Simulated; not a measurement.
# Refractive index and extinction of BaF₂

Frankdicksonite (BaF₂) in the cubic space group Fm3̄m, with a = 6.200 Å. The run used PBE, for independent particles, on a mesh of 14 × 14 × 14 k-points, with Gaussian lines of 0.25 eV full width. The curves follow from the dielectric function.

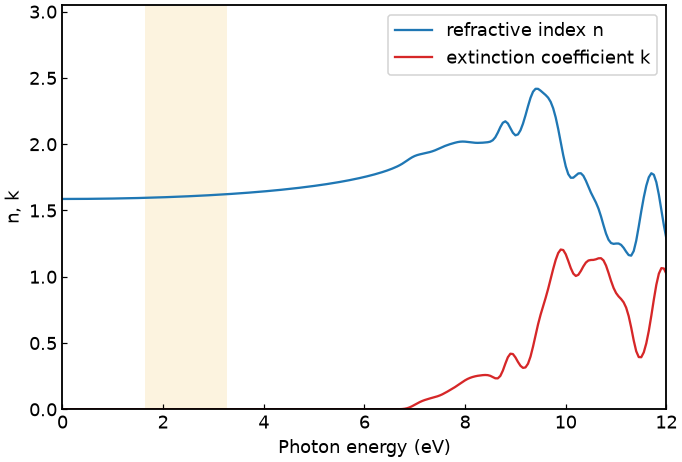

Far below the gap n is 1.59, and at 3 eV it has grown to 1.62. The smallest vertical gap on the mesh is 6.93 eV. n is largest at 9.4 eV, with 2.42. Past its maximum n falls steeply while k is large: the anomalous dispersion of a strong absorption band. Visible light is shaded. All of it lies below the calculated gap, so a perfect crystal would be colourless at this level.

Excitons, which would raise the index near the gap, are left out. Local fields are left out too. PBE as a rule gives too small a gap, and with it too large a refractive index.

Cost of the run (SCF and optical response, PBE, BaF2, 3 atoms, k-mesh 6×6×6, cutoff 420 eV, dense mesh 14×14×14): 11 s of wall time on 4 threads of Arm Neoverse V2, shared host.
